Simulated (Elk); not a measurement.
# AgBr: ε₂ on two meshes of k-points

AgBr, cubic, space group Fm3̄m (No. 225), a = 5.740 Å. Two runs with PBE in Elk differ in the mesh of k-points alone. The plot shows ε₂, with Lorentzian lines of 0.30 eV full width.

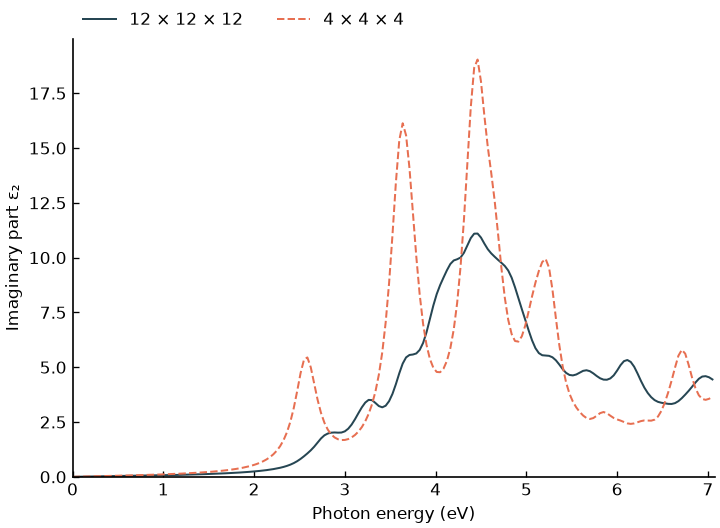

The two curves differ by up to 58 % of the tallest peak. The coarse mesh has peaks at 2.6, 3.6, 4.5 and 5.2 eV where the fine one gives less than two thirds of the height. With few points each transition shows as a line of its own, so such peaks belong largely to the sampling, not to the crystal. The dielectric constant ε∞ changes as well, from 7.24 to 6.31.

Values given without a source come from calculations.

Wall times in the study that this comes from, which may hold more runs than are used here (Elk, PBE, LAPW, AgBr, 2 atoms), all on 4 threads of Arm Neoverse V1, shared host:

| run | k-mesh | wall time |
| --- | --- | --- |
| SCF | 4×4×4 | 5.2 s |
| independent-particle spectrum | 4×4×4 | 0.41 s |
| SCF | 12×12×12 | 10 s |
| independent-particle spectrum | 12×12×12 | 2.9 s |

Each time is that of one step. Some steps read the files of earlier runs, which need not all be listed here.
